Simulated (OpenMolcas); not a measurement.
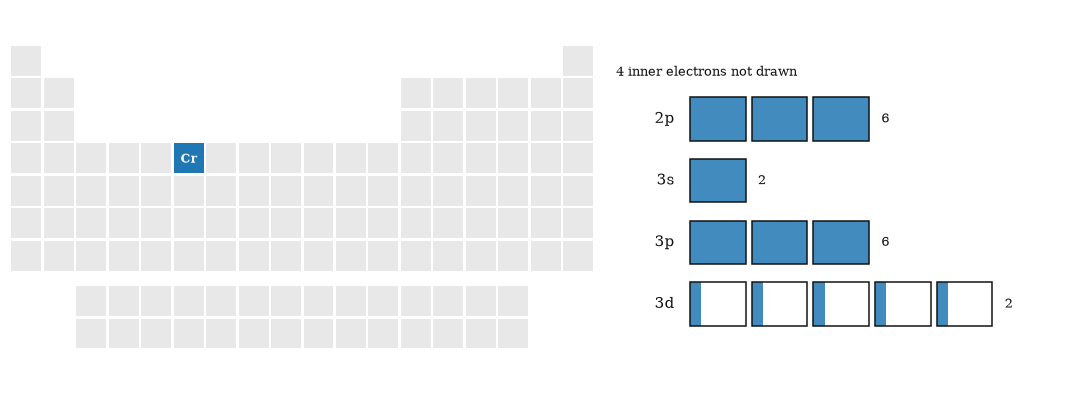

Fig. 1: Left, the place of chromium in the periodic table; right, the outer shells of the leading configuration of the lowest level: a box for each of the 2l + 1 orbitals, shaded by the share of the shell that is filled, with the electron count at the right.

Cr⁴⁺: multiconfigurational calculation

Cr⁴⁺, among 5 point charges of −1.5 e at 1.99 Å, square pyramid (C4v), axial distortion 1.06, whose field is part of the energies. Computed at this level: state-averaged CASSCF, active space 2 electrons in the shell 3d, basis ANO-RCC-VDZP, DKH2 scalar Hamiltonian, spin-orbit coupling by RASSI with atomic mean-field integrals (OpenMolcas).

Input:
```
&GATEWAY
Coord
1

Cr 0.0 0.0 0.0
Basis=ANO-RCC-VDZP
Group=NoSym
NoMove
AngMom=0.0 0.0 0.0
AMFI
XField
5 Angstrom 0
1.990000 0.000000 0.000000 -1.500000
0.000000 1.990000 0.000000 -1.500000
-1.990000 0.000000 0.000000 -1.500000
0.000000 -1.990000 0.000000 -1.500000
0.000000 0.000000 2.109400 -1.500000
&SEWARD
&RASSCF
FileOrb=start.orb
Symmetry=1
Spin=3
nActEl=2 0 0
Inactive=9
Ras2=5
CIRoot=10 10 1
SDav=10
CIMx=300
Iter=120 100
PrWF=0.3
OrbListing=Nothing
MaxOrb=0
>>> COPY $Project.JobIph JOB001
&RASSCF
FileOrb=start.orb
Symmetry=1
Spin=1
nActEl=2 0 0
Inactive=9
Ras2=5
CIRoot=15 15 1
SDav=15
CIMx=300
Iter=120 100
PrWF=0.3
OrbListing=Nothing
MaxOrb=0
>>> COPY $Project.JobIph JOB002
&RASSI
NrOfJobIphs=2 10 15
1 2 3 4 5 6 7 8 9 10
1 2 3 4 5 6 7 8 9 10 11 12 13 14 15
IphNames
JOB001
JOB002
EJob
SpinOrbit
DIPRint=1.0
SOCoupling=1000.0
Subsets=2
Property=9
'ANGMOM' 1 'ANGMOM' 2 'ANGMOM' 3 'MLTPL  1' 1 'MLTPL  1' 2 'MLTPL  1' 3
'AMFI' 1 'AMFI' 2 'AMFI' 3
SOProperty=3
'ANGMOM' 1 'ANGMOM' 2 'ANGMOM' 3
```

The file start.orb holds starting orbitals from an earlier step. A driver script formed the levels outside the program, from RASSI's spin-orbit matrix and the active-space energies, averaged over the components of each term or state.

Hardware: 1 thread of Arm Neoverse V1, 112 GiB of memory available, shared host.

Launched with:
```bash
OMP_NUM_THREADS=1 MOLCAS_MEM=1689 MOLCAS_PROJECT=a pymolcas a.inp > a.log  # once for each step of the input, in one work folder
```

Log (extracts):
```
--- SEWARD ---
Basis set label: CR.ANO-RCC...5S4P2D1F.

      Electronic valence basis set:
      ------------------
      Associated Effective Charge  24.000000 au
      Associated Actual Charge     24.000000 au
      Nuclear Model: Point charge

      Shell  nPrim  nBasis  Cartesian Spherical Contaminant
         s      21       5        X
         p      15       4        X
         d      10       2                 X
         f       6       1                 X
                  Relativistic Douglas-Kroll-Hess integrals:
                    - DKH order of Hamiltonian: 2
                    - DKH order of Properties : 0
                  Atomic mean-field integrals
--- RASSCF ---
Wave function specifications:
      -----------------------------

      Number of closed shell electrons          18
      Number of electrons in active shells       2
      Max number of holes in RAS1 space          0
      Max nr of electrons in RAS3 space          0
      Number of inactive orbitals                9
      Number of active orbitals                  5
      Number of secondary orbitals              20
      Spin quantum number                      1.0
      State symmetry                             1
Orbital specifications:
      -----------------------

      Symmetry species                           1
                                                 a
      Frozen orbitals                            0
      Inactive orbitals                          9
      Active orbitals                            5
      RAS1 orbitals                              0
      RAS2 orbitals                              5
      RAS3 orbitals                              0
      Secondary orbitals                        20
      Deleted orbitals                           0
      Number of basis functions                 34
      Number of CSFs                            10
      Number of root(s) required                10
      Iter CI   SX   CI       RASSCF       Energy    max ROT     max BLB   max BLB  Level Ln srch  Step   QN
          iter iter root      energy       change     param      element    value   shift minimum  type update
 Nr of preliminary CI iterations:   1
      Total energies have been shifted. Add                -1000.00 au
        1   1    8    0   -53.41168458    0.00E+00   2.98E-01*   8  21 1 -6.02E-01*  0.00   0.00    SX    NO
        2   1    8    0   -53.85359892   -4.42E-01* -3.64E-02    9  22 1  1.80E-01*  0.02   0.00    SX    NO
        3   1    7    0   -53.86483756   -1.12E-02* -3.64E-02    8  21 1 -3.03E-02*  0.00   0.00    SX    NO
        4   1    7    0   -53.86588820   -1.05E-03*  3.96E-02    9  22 1  1.64E-02*  0.00   0.00    SX    NO
        5   1    7    0   -53.86600547   -1.17E-04*  3.90E-02    7  20 1 -8.09E-03*  0.00   0.54    SX   YES
        6   1    7    0   -53.86617790   -1.72E-04*  3.33E-02   12  15 1 -5.56E-03*  0.00   0.58    SX   YES
        7   1    7    0   -53.86622634   -4.84E-05*  2.97E-02   12  15 1  5.04E-03*  0.00   0.53    SX   YES
        8   1    7    0   -53.86626600   -3.97E-05*  2.67E-02   12  15 1 -4.45E-03*  0.00   0.54    SX   YES
        9   1    7    0   -53.86628469   -1.87E-05*  2.44E-02   12  15 1  4.11E-03*  0.00   0.52    SX   YES
       10   1    7    0   -53.86630317   -1.85E-05*  2.26E-02   12  15 1 -3.74E-03*  0.00   0.52    SX   YES
        ...
       43   1    6    0   -53.86636770    2.05E-08*  7.78E-03   12  15 1  1.78E-03*  0.00   0.50    SX   YES
       44   1    6    0   -53.86638341   -1.57E-05*  2.24E-03   12  15 1 -7.22E-04*  0.00   0.71    QN   YES
       45   1    4    0   -53.86638650   -3.09E-06* -4.63E-06    9  22 1  3.17E-06   0.00   1.00    QN   YES
       46   1    2    0   -53.86638650   -1.55E-11   4.49E-07   12  25 1 -2.92E-07   0.00   0.92    QN   YES
      Convergence after 46 iterations
       47   1    2    0   -53.86638650   -9.09E-13   4.49E-07   12  19 1  3.97E-08   0.00   0.92    QN   YES
      Natural orbitals and occupation numbers for root  1
      sym 1:   0.100612   0.899388   0.000000   0.899388   0.100612
      Natural orbitals and occupation numbers for root  2
      sym 1:   0.689537   0.310463   0.310463   0.689537   0.000000
      Natural orbitals and occupation numbers for root  3
      sym 1:   0.689537   0.310463   0.689537   0.310463  -0.000000
::    RASSCF root number  1 Total energy:  -1053.90290901
::    RASSCF root number  2 Total energy:  -1053.89892562
::    RASSCF root number  3 Total energy:  -1053.89892562
::    RASSCF root number  4 Total energy:  -1053.89351156
::    RASSCF root number  5 Total energy:  -1053.88759770
::    RASSCF root number  6 Total energy:  -1053.88759770
::    RASSCF root number  7 Total energy:  -1053.88266724
::    RASSCF root number  8 Total energy:  -1053.81229832
::    RASSCF root number  9 Total energy:  -1053.81229832
::    RASSCF root number 10 Total energy:  -1053.78713391
--- RASSCF ---
Wave function specifications:
      -----------------------------

      Number of closed shell electrons          18
      Number of electrons in active shells       2
      Max number of holes in RAS1 space          0
      Max nr of electrons in RAS3 space          0
      Number of inactive orbitals                9
      Number of active orbitals                  5
      Number of secondary orbitals              20
      Spin quantum number                      0.0
      State symmetry                             1
Orbital specifications:
      -----------------------

      Symmetry species                           1
                                                 a
      Frozen orbitals                            0
      Inactive orbitals                          9
      Active orbitals                            5
      RAS1 orbitals                              0
      RAS2 orbitals                              5
      RAS3 orbitals                              0
      Secondary orbitals                        20
      Deleted orbitals                           0
      Number of basis functions                 34
      Number of CSFs                            15
      Number of root(s) required                15
      Iter CI   SX   CI       RASSCF       Energy    max ROT     max BLB   max BLB  Level Ln srch  Step   QN
          iter iter root      energy       change     param      element    value   shift minimum  type update
 Nr of preliminary CI iterations:   1
      Total energies have been shifted. Add                -1000.00 au
        1   1    8    0   -53.78150486    0.00E+00  -1.80E-02   10  23 1 -8.72E-03*  0.00   0.00    SX    NO
        2   1    7    0   -53.78204086   -5.36E-04*  7.90E-03    7  22 1 -9.04E-03*  0.00   0.00    SX    NO
        3   1    7    0   -53.78210058   -5.97E-05*  7.27E-03    9  21 1  3.82E-03*  0.00   0.00    SX    NO
        4   1    7    0   -53.78211431   -1.37E-05*  6.63E-03    9  21 1 -1.93E-03*  0.00   0.00    SX    NO
        5   1    7    0   -53.78211980   -5.48E-06*  2.94E-03    9  21 1  1.08E-03*  0.00   0.55    LS   YES
        6   1    6    0   -53.78213048   -1.07E-05* -2.63E-04    7  22 1 -2.51E-04*  0.00   1.01    QN   YES
        7   1    6    0   -53.78213056   -8.11E-08* -7.70E-05    7  22 1  1.25E-04*  0.00   0.68    QN   YES
        8   1    3    0   -53.78213058   -2.24E-08*  4.94E-06   13  17 1 -1.43E-06   0.00   1.00    QN   YES
        9   1    3    0   -53.78213058   -1.07E-11  -1.55E-06   13  17 1  6.60E-07   0.00   0.67    QN   YES
      Convergence after  9 iterations
       10   1    3    0   -53.78213058   -2.50E-12  -1.55E-06    8  13 1  2.94E-08   0.00   0.67    QN   YES
      Natural orbitals and occupation numbers for root  1
      sym 1:   0.362230   0.637770   0.362230   0.637770  -0.000000
      Natural orbitals and occupation numbers for root  2
      sym 1:   0.000000   0.753363   0.246637   0.753363   0.246637
      Natural orbitals and occupation numbers for root  3
      sym 1:   0.405511   0.405511  -0.000000   0.594489   0.594489
::    RASSCF root number  1 Total energy:  -1053.82825150
::    RASSCF root number  2 Total energy:  -1053.82480737
::    RASSCF root number  3 Total energy:  -1053.82191968
::    RASSCF root number  4 Total energy:  -1053.82191968
::    RASSCF root number  5 Total energy:  -1053.81780484
::    RASSCF root number  6 Total energy:  -1053.79411872
::    RASSCF root number  7 Total energy:  -1053.79180685
::    RASSCF root number  8 Total energy:  -1053.79180685
::    RASSCF root number  9 Total energy:  -1053.78826111
::    RASSCF root number 10 Total energy:  -1053.78003406
::    RASSCF root number 11 Total energy:  -1053.77477178
::    RASSCF root number 12 Total energy:  -1053.77477178
::    RASSCF root number 13 Total energy:  -1053.75516425
::    RASSCF root number 14 Total energy:  -1053.75448852
::    RASSCF root number 15 Total energy:  -1053.61203177
--- RASSI ---
SPIN-FREE ENERGIES:
  (Shifted by EMIN (a.u.) =      -1053.9029090080)

 SF State       Relative EMIN(au)   Rel lowest level(eV)    D:o, cm**(-1)      L_eff

     1             0.0000000000        0.0000000000              0.0000         3.0
     2             0.0039833859        0.1083934531            874.2522         3.0
     3             0.0039833859        0.1083934531            874.2522         3.0
     4             0.0093974487        0.2557176052           2062.5016         3.0
     5             0.0153113063        0.4166418693           3360.4433         3.0
     6             0.0153113063        0.4166418693           3360.4433         3.0
     7             0.0202417711        0.5508066511           4442.5552         3.0
    11             0.0746575084        2.0315342974          16385.4291         2.1
    12             0.0781016368        2.1252538044          17141.3279         2.3
    13             0.0809893258        2.2038318252          17775.1024         2.2
    14             0.0809893258        2.2038318252          17775.1024         2.2
    15             0.0851041690        2.3158024135          18678.2061         2.1
     8             0.0906106866        2.4656423903          19886.7470         1.1
     9             0.0906106866        2.4656423903          19886.7470         1.1
    16             0.1087902917        2.9603346480          23876.7092         3.9
    17             0.1111021533        3.0232436057          24384.1041         3.9
    18             0.1111021533        3.0232436057          24384.1041         3.9
    19             0.1146479030        3.1197283704          25162.3062         3.9
    10             0.1157750989        3.1504009333          25409.6971         1.1
    20             0.1228749434        3.3435975437          26967.9329         3.8
    21             0.1281372263        3.4867915583          28122.8705         4.0
    22             0.1281372263        3.4867915583          28122.8705         4.0
    23             0.1477447609        4.0203397542          32426.2269         4.0
    24             0.1484204878        4.0387272208          32574.5319         4.0
    25             0.2908772372        7.9151728528          63840.1744         0.1
     Dipole printing threshold changed to   1.00000000E+00

++ Dipole transition strengths (spin-free states):
   -----------------------------------------------
     for osc. strength at least  1.00000000E+00

  ( Max oscillator strength is only    3.1087473443995101E-006 )
--
Eigenvalues of complex Hamiltonian:
   -----------------------------------
  (Shifted by EMIN (a.u.) =      -1053.9029090080)

 SO State       Relative EMIN(au)   Rel lowest level(eV)    D:o, cm**(-1)     J-value

     1            -0.0014063947        0.0000000000              0.0000         2.3
     2            -0.0007529245        0.0177818312            143.4201         2.6
     3            -0.0007529245        0.0177818312            143.4201         2.6
     4             0.0034244653        0.1314543994           1060.2512         2.1
     5             0.0035159671        0.1339442883           1080.3335         2.9
     6             0.0041670760        0.1516618647           1223.2354         3.1
     7             0.0041670760        0.1516618647           1223.2354         3.1
     8             0.0041934045        0.1523783009           1229.0139         2.7
     9             0.0048050790        0.1690228114           1363.2609         3.7
    10             0.0095983247        0.2994536709           2415.2567         2.9
    11             0.0095983247        0.2994536709           2415.2567         2.9
    12             0.0101056063        0.3132575073           2526.5922         3.2
    13             0.0128668057        0.3883935714           3132.6054         1.4
    14             0.0135181264        0.4061169080           3275.5538         2.0
    15             0.0150067325        0.4466239454           3602.2651         1.7
    16             0.0150067325        0.4466239454           3602.2651         1.7
    17             0.0173070316        0.5092182712           4107.1223         1.7
    18             0.0173350839        0.5099816142           4113.2791         1.8
    19             0.0207953971        0.6041415334           4872.7301         2.8
    20             0.0207953971        0.6041415334           4872.7301         2.8
    21             0.0208009456        0.6042925169           4873.9478         3.1
    22             0.0745322285        2.0663952088          16666.6013         1.2
    23             0.0778538749        2.1567818122          17395.6185         1.4
    24             0.0807484214        2.2355464347          18030.8980         2.0
    25             0.0807484214        2.2355464347          18030.8980         2.0
    26             0.0847698781        2.3449758452          18913.5057         2.0
    27             0.0898364747        2.4828449636          20025.4951         1.0
    28             0.0900269098        2.4880269653          20067.2908         1.0
    29             0.0908314876        2.5099206437          20243.8752         1.3
    30             0.0908314876        2.5099206437          20243.8752         1.3
    31             0.0916003426        2.5308422537          20412.6194         1.1
    32             0.0916844491        2.5331309089          20431.0786         1.1
    33             0.1087916688        2.9986420694          24185.6794         3.9
    34             0.1110929751        3.0612638058          24690.7577         3.7
    35             0.1110929751        3.0612638058          24690.7577         3.7
    36             0.1146868066        3.1590569418          25479.5126         3.4
    37             0.1158957378        3.1919536353          25744.8423         1.4
    38             0.1158957378        3.1919536353          25744.8423         1.4
    39             0.1159305918        3.1929020620          25752.4919         1.7
    40             0.1229208579        3.3831168922          27286.6779         3.3
    41             0.1281651751        3.5258220323          28437.6725         2.9
Weights of the five most important spin-orbit-free states for each spin-orbit state.

 SO State  Total energy (au)           Spin-free states, spin, and weights
 -------------------------------------------------------------------------------------------------------
    1        -0.001406       1 1.0  0.7822    2 1.0  0.1061    3 1.0  0.1061    6 1.0  0.0025    5 1.0  0.0025
    2        -0.000753       1 1.0  0.8587    3 1.0  0.1090    2 1.0  0.0265    4 1.0  0.0033    6 1.0  0.0014
    3        -0.000753       1 1.0  0.8587    2 1.0  0.1090    3 1.0  0.0265    4 1.0  0.0033    5 1.0  0.0014
    4         0.003424       3 1.0  0.4339    2 1.0  0.4339    4 1.0  0.1163    6 1.0  0.0075    5 1.0  0.0075
    5         0.003516       2 1.0  0.4972    3 1.0  0.4972    6 1.0  0.0028    5 1.0  0.0028   23 0.0  0.0000
    6         0.004167       3 1.0  0.7829    1 1.0  0.1364    4 1.0  0.0750    7 1.0  0.0048    6 1.0  0.0004
    7         0.004167       2 1.0  0.7829    1 1.0  0.1364    4 1.0  0.0750    7 1.0  0.0048    5 1.0  0.0004
    8         0.004193       3 1.0  0.4933    2 1.0  0.4933    6 1.0  0.0050    5 1.0  0.0050    7 1.0  0.0034
    9         0.004805       3 1.0  0.3913    2 1.0  0.3913    1 1.0  0.2155    5 1.0  0.0008    6 1.0  0.0008
   10         0.009598       4 1.0  0.9023    3 1.0  0.0400    2 1.0  0.0398    7 1.0  0.0131    1 1.0  0.0027
   11         0.009598       4 1.0  0.9023    2 1.0  0.0400    3 1.0  0.0398    7 1.0  0.0131    1 1.0  0.0027
   12         0.010106       4 1.0  0.8701    3 1.0  0.0619    2 1.0  0.0619    6 1.0  0.0030    5 1.0  0.0030
```

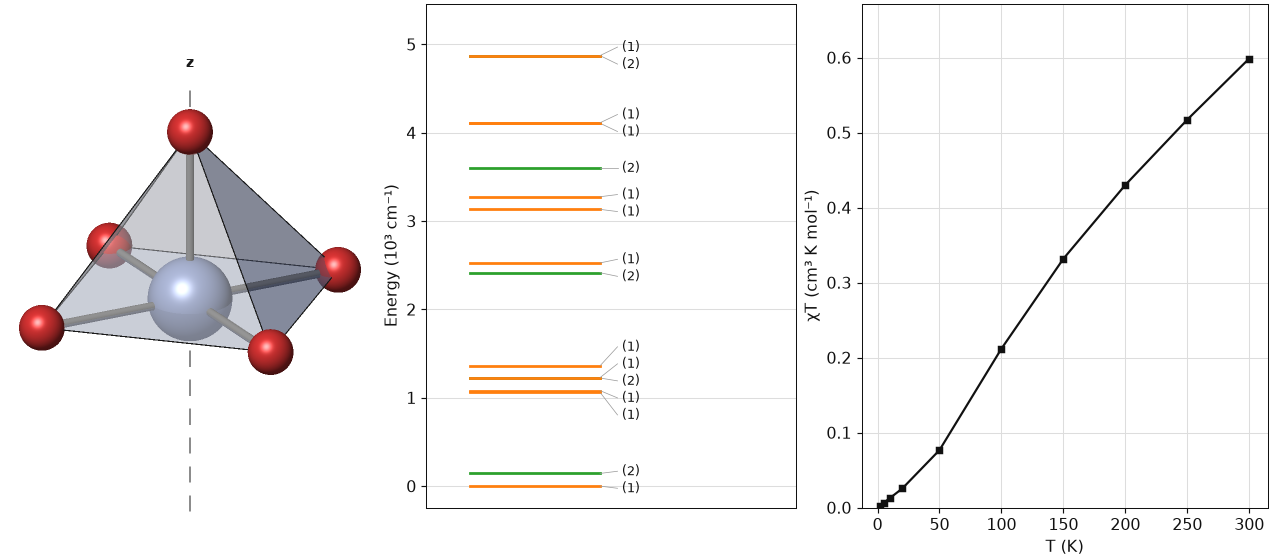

Fig. 2: Cr⁴⁺ (3d²) among 5 point charges of −1.5 e at 1.99 Å, arranged as: square pyramid (C4v), axial distortion 1.06, with its levels and susceptibility. Labels give the representation in O, Td, D4 or D3 as the site allows (double group for half-integer spin) where it could be assigned and, in brackets, the degeneracy; spin-free states, where drawn, share the zero of the spin-orbit levels. Powder susceptibility by Van Vleck's formula. The ground level is non-degenerate, 100 % from states of spin multiplicity 3. The next level lies at 143 cm⁻¹. χT is close to 0 cm³ K mol⁻¹ at 2 K and 0.599 at 300 K, an effective moment of 2.19 μB.

Key numbers:

| quantity | value |
| --- | --- |
| outcome | converged |
| energy of the lowest spin-free term | −1053.90291 hartree |
| energy of the lowest spin-orbit level | −1053.90432 hartree |
| largest spread among components of a term | 0.0 cm⁻¹ |
| wall time | 8 s |

Remarks:

Without dynamic correlation the splittings between terms come out too large, often by 20 to 50 %. Caveats: point charges lack covalency, field too small at true ligand charges.
